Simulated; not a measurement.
## Cr2B: geometry relaxation (part 1 of 2)

- system: Cr2B (6 atoms in the cell)
- method: DFT r2SCAN, scalar-relativistic, plane waves, PAW, no spin polarisation

The structure was made by swapping elements on the sites of another compound; it need not be a known phase. It belongs to a series of runs on one base structure; here: W -> Cr on all its sites, cell and atoms relaxed.

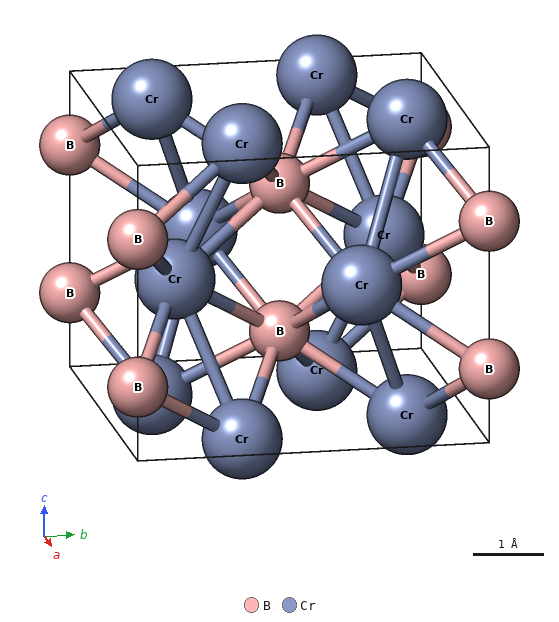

*The input geometry (ball-and-stick view of the cell 2 times as large as that of the calculation, set on its symmetry axes, seen slightly off an axis). An atom can appear more than once, as a periodic image.*

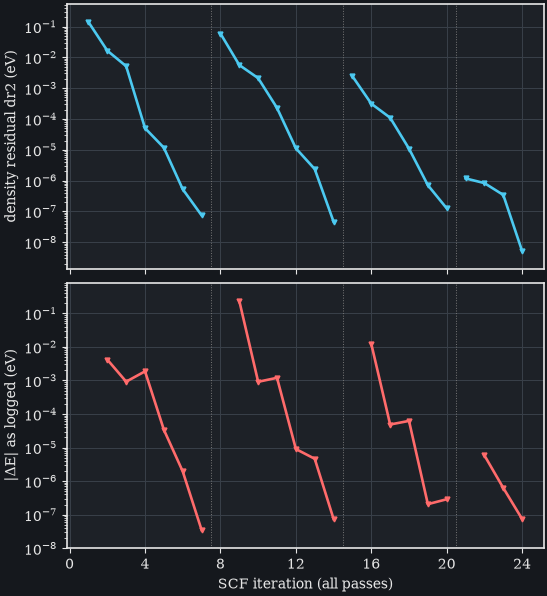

*Convergence of the self-consistent field: density residual dr2 and size of the energy change against the SCF iteration. The dotted lines part the SCF passes of the relaxation: geometry steps, rejected trials and re-solves on a re-selected basis.*

The passes take 7, 7, 6 and 4 iterations.

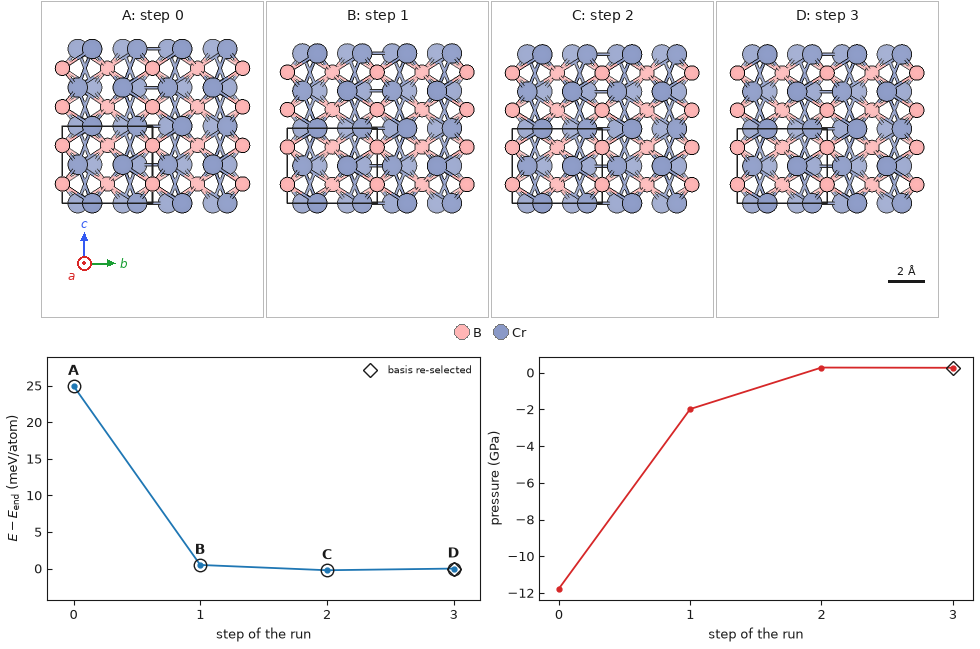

*Frames of the relaxation (ball-and-stick view of the cell 2 times as large as that of the calculation, set on its symmetry axes, repeated 1 × 2 × 2, along the a axis) above the curves, on which the letters mark them (the first geometry is step 0 here and step 1 in the log).*

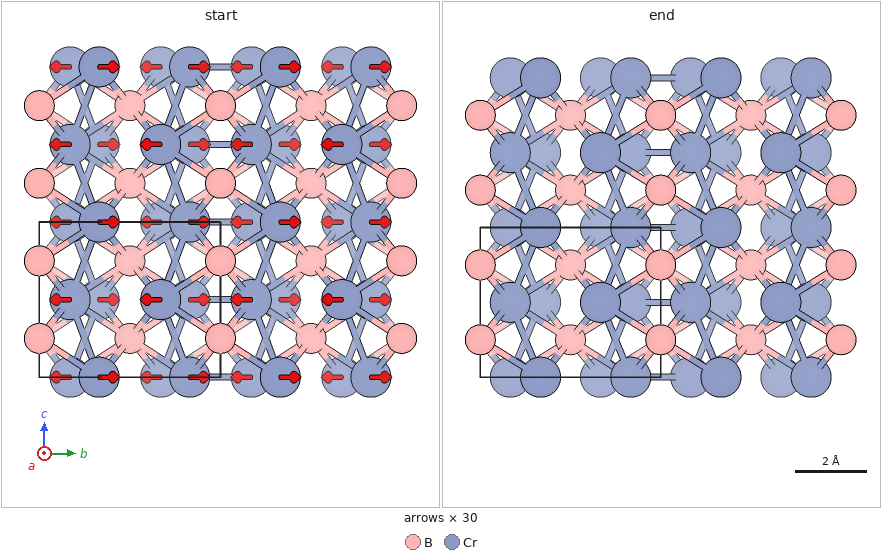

*Before (left) and after (right) the relaxation, at one scale (ball-and-stick view of the cell 2 times as large as that of the calculation, set on its symmetry axes, repeated 1 × 2 × 2, along the a axis). The red arrows give the displacements (without the part carried along by the change of the cell), magnified 30 times.*

The largest moves relative to the cell, 0.029 Å, are those of Cr3, Cr4, Cr5 and Cr6. B stays in place. Cell: a = b 5.132 → 5.109 Å (−0.4 %), c 4.395 → 4.239 Å (−3.5 %). Volume −4.4 %. Among the contacts that change: Cr3–Cr5 2.467 → 2.399 Å, B1–Cr3 2.199 → 2.181 Å. The space group stays I4/mcm (No. 140). Over 2 geometry steps the energy falls by 25.2 meV per atom. The largest force component goes from 0.26 to 0.00082 eV/Å. Pressure: −11.76 GPa at the start and 0.27 GPa at the end. A last SCF at the same geometry on a re-selected plane-wave basis shifts the energy by +0.2 meV per atom. (Atoms are counted from 1 in the order of the input.)

These pictures come from the run below.

## The input
```yaml
crystal:
  lattice:
    - [-2.5658655361, 2.5658655361, 2.197315357]
    - [2.5658655361, -2.5658655361, 2.197315357]
    - [2.5658655361, 2.5658655361, -2.197315357]
  atoms:
    - { symbol: B, position: [0.25, 0.25, 0.0] }
    - { symbol: B, position: [0.75, 0.75, 0.0] }
    - { symbol: Cr, position: [0.6699374031, 0.1699374031, 0.8398748061] }
    - { symbol: Cr, position: [0.1699374031, 0.3300625969, 0.5] }
    - { symbol: Cr, position: [0.3300625969, 0.8300625969, 0.1601251939] }
    - { symbol: Cr, position: [0.8300625969, 0.6699374031, 0.5] }
basis:
  ecutwfc: 500
kpoints:
  mp_grid: { grid: [6, 6, 6] }
hamiltonian:
  xc: r2scan
scf:
  occupations: { method: gaussian, width: 0.1 }
output:
  forces: true
  stress: true
  eigenvalues: true
relax:
  adjacent_minimum: "off"
  f_tol: 0.05
  max_steps: 60
  cell: { stress_tol: 0.5 }
```

Run as:
```bash
dft run input.yaml --threads 1 --pin off --max-ram 2560MiB --backend cpu --events-out ev --progress --plain --runs-dir out
```

## What the program printed
```
Engine: dft, aarch64-unknown-linux-gnu
Pseudopotentials: kind: paw
Pseudopotential: B, paw, valence charge 3, recommended cutoff 500 eV (meta_gga), B.paw
Pseudopotential: Cr, paw, valence charge 14, recommended cutoff 500 eV (meta_gga), Cr.paw
Functional definition: r2SCAN
  parameter k0 = 0.174
  parameter k1 = 0.065
  parameter a1 = 4.9479
  exchange = r2scan_x(k0 = k0, k1 = k1, a1 = a1)
  correlation = r2scan_c
Crystal: 6 atoms, lattice volume = 57.866 Å³
Basis set: ecut = 500 eV, 1497 PW (Γ), exchange–correlation on 128×128×128 points (64 copies of the dense FFT grid, shifted against one another)
Bands: 38, of which v1, the nominal top of the filled ones, is band 31 counted from 1 (30 counted from 0)
Symmetry: 16 space group operations
Space group: I4/mcm (ITA 140), of the structure as read, at distance tolerance 3.9e-5 Å
k-points: 30 of 216
Non-local potential: B, projectors of the file, l = 0: 2, l = 1: 2, l = 2: 1
Non-local potential: Cr, projectors of the file, l = 0: 3, l = 1: 2, l = 2: 3, l = 3: 1
PAW form: soft (Blöchl's): semilocal exchange-correlation on the pseudo side does not see the compensation charge
PAW frozen core: B, regenerated for the run's functional (the file was generated under x = pbe(κ = 0.804, μ = 0.2195149727645171), c = pbe(β = 0.06672455060314922))
PAW frozen core: Cr, regenerated for the run's functional (the file was generated under x = pbe(κ = 0.804, μ = 0.2195149727645171), c = pbe(β = 0.06672455060314922))
PAW one-centre angular grid: B, 302 points (default); XC on 160 Gauss nodes
PAW one-centre angular grid: Cr, 590 points (default); XC on 160 Gauss nodes
Initial density: superposition of atomic densities (neutral atoms: chi_scale 0, normalization atom), corrected by the library's trained network
Initial wavefunctions: pseudopotential atomic-orbital guess
Functional: x = r2scan, c = r2scan; τ floored in thin density (d = 2e-4 eV/Å³)
SCF iter   1: F=—  HF=-13845.129993 eV  |F-HF|=—  |Δ(HF+E_count)|=         —  Δρ=1.84e-2  dr2=1.40e-1  dr2_τ=2.42e-1  ethr=1.77e-3  ⟨swp⟩=5.5  Hψ=3890  notcnv=0
preconditioner: auto → Kerker (q_TF=auto, 2.760 Å⁻¹)  [metal: Δε(μ)=0.014 eV  Ē_g=4.785 eV  σ=0.100 eV  W_gap=0.08  n_scr=16 (ndim 8)  ℏωp=26.7 eV  f_vac=0.000  D(μ)=3.34/eV (n_scr^D=34)]
SCF iter   2: F=—  HF=-13845.134168 eV  |F-HF|=—  |Δ(HF+E_count)|=   4.18e-3  Δρ=7.09e-3  dr2=1.65e-2  dr2_τ=2.05e-3  ethr=2.26e-4  ⟨swp⟩=2.9  Hψ=2443  notcnv=0  defer=34
SCF iter   3: F=—  HF=-13845.135090 eV  |F-HF|=—  |Δ(HF+E_count)|=   9.21e-4  Δρ=4.26e-3  dr2=5.17e-3  dr2_τ=4.23e-4  ethr=2.67e-5  ⟨swp⟩=2.0  Hψ=1651  notcnv=0  defer=34
SCF iter   4: F=—  HF=-13845.136958 eV  |F-HF|=—  |Δ(HF+E_count)|=   1.87e-3  Δρ=4.15e-4  dr2=5.04e-5  dr2_τ=9.46e-6  ethr=8.33e-6  ⟨swp⟩=2.0  Hψ=1542  notcnv=0  defer=34
SCF iter   5: F=—  HF=-13845.136992 eV  |F-HF|=—  |Δ(HF+E_count)|=   3.39e-5  Δρ=1.68e-4  dr2=1.17e-5  dr2_τ=5.83e-7  ethr=8.13e-8  ⟨swp⟩=2.0  Hψ=1972  notcnv=0  defer=34
SCF iter   6: F=—  HF=-13845.136994 eV  |F-HF|=—  |Δ(HF+E_count)|=   1.95e-6  Δρ=3.24e-5  dr2=5.26e-7  dr2_τ=1.62e-8  ethr=1.89e-8  ⟨swp⟩=2.0  Hψ=1506  notcnv=0  defer=34
SCF iter   7: F=-13845.136994 eV  HF=-13845.136994 eV  |F-HF|=4.73e-8  |Δ(HF+E_count)|=   3.50e-8  Δρ=1.27e-5  dr2=7.47e-8  dr2_τ=2.77e-9  ethr=1.61e-10  ⟨swp⟩=7.8  Hψ=4218  notcnv=0
SCF 1 converged in 7 iterations: F = -13845.136994 eV  dr2 = 7.47e-8
  greatest PAW one-centre occupation: 1.000 electrons in one spin orbital (limit 2), on the Cr atom at site 5 (counted from 0), in its partial waves of l = 0
relax step   1: F+E_penalty+E_count = -13845.13699369 eV  Δ(F+E_penalty+E_count) = +0.000e0 eV  max|allowed force component| = 2.594e-1 eV/Å  Δτ_max = 0.0000 Å  P = -11.765 GPa  Ω = 57.866 Å³  (7 SCF iters, dr2 threshold 1.00e-7 eV, accepted)
Crystal: 6 atoms, lattice volume = 55.764 Å³
Basis set: ecut = 500 eV, 1431 PW (Γ), exchange–correlation on 128×128×128 points (64 copies of the dense FFT grid, shifted against one another)
Initial density: handed on by an earlier stage of this run
Initial wavefunctions: those handed on with the density
iter 1 solved again at ethr=9.25e-5 eV; its pass at ethr=3.10e-3 eV (dr2=5.74e-2 eV) is discarded
SCF iter   1: F=—  HF=-13845.047509 eV  |F-HF|=—  |Δ(HF+E_count)|=         —  Δρ=1.18e-2  dr2=5.94e-2  dr2_τ=2.41e-1  ethr=9.25e-5  ⟨swp⟩=1.0  Hψ=5417  notcnv=0
preconditioner: auto → Kerker (q_TF=auto, 2.777 Å⁻¹)  [metal: Δε(μ)=0.041 eV  Ē_g=4.934 eV  σ=0.100 eV  W_gap=0.22  n_scr=16 (ndim 8)  ℏωp=27.2 eV  f_vac=0.000  D(μ)=3.36/eV (n_scr^D=34)]
SCF iter   2: F=—  HF=-13845.281650 eV  |F-HF|=—  |Δ(HF+E_count)|=   2.34e-1  Δρ=4.86e-3  dr2=5.64e-3  dr2_τ=6.27e-4  ethr=9.25e-5  ⟨swp⟩=2.0  Hψ=2280  notcnv=0
SCF iter   3: F=—  HF=-13845.282563 eV  |F-HF|=—  |Δ(HF+E_count)|=   9.13e-4  Δρ=2.78e-3  dr2=2.12e-3  dr2_τ=1.98e-4  ethr=9.09e-6  ⟨swp⟩=2.2  Hψ=1742  notcnv=0
SCF iter   4: F=—  HF=-13845.283761 eV  |F-HF|=—  |Δ(HF+E_count)|=   1.20e-3  Δρ=7.25e-4  dr2=2.29e-4  dr2_τ=1.59e-5  ethr=3.42e-6  ⟨swp⟩=2.0  Hψ=2076  notcnv=0
SCF iter   5: F=—  HF=-13845.283752 eV  |F-HF|=—  |Δ(HF+E_count)|=   9.05e-6  Δρ=1.69e-4  dr2=1.12e-5  dr2_τ=1.04e-6  ethr=3.69e-7  ⟨swp⟩=2.0  Hψ=1559  notcnv=0
SCF iter   6: F=—  HF=-13845.283756 eV  |F-HF|=—  |Δ(HF+E_count)|=   4.64e-6  Δρ=7.63e-5  dr2=2.37e-6  dr2_τ=1.34e-7  ethr=1.81e-8  ⟨swp⟩=2.0  Hψ=1596  notcnv=0
SCF iter   7: F=-13845.283757 eV  HF=-13845.283757 eV  |F-HF|=6.86e-9  |Δ(HF+E_count)|=   7.45e-8  Δρ=1.22e-5  dr2=4.66e-8  dr2_τ=3.23e-9  ethr=9.68e-10  ⟨swp⟩=5.0  Hψ=4241  notcnv=0
SCF 2 converged in 7 iterations: F = -13845.283757 eV  dr2 = 4.66e-8
relax step   2: F+E_penalty+E_count = -13845.28375653 eV  Δ(F+E_penalty+E_count) = -1.468e-1 eV  max|allowed force component| = 5.637e-2 eV/Å  Δτ_max = 0.0231 Å  P = -1.982 GPa  Ω = 55.764 Å³  energy of the carried Pulay correction = +1.275e-3 eV  (7 SCF iters, dr2 threshold 6.00e-7 eV, accepted)
Crystal: 6 atoms, lattice volume = 55.337 Å³
iter 1 solved again at ethr=4.10e-6 eV; its pass at ethr=3.10e-3 eV (dr2=2.54e-3 eV) is discarded
```

Run time: the r2SCAN cell relaxation behind this (6 atoms in its input) took 39 s of wall time on one thread of Arm Neoverse V1, with a peak memory of 0.51 GiB. The host was shared, so the time is rough. The program was a development build.
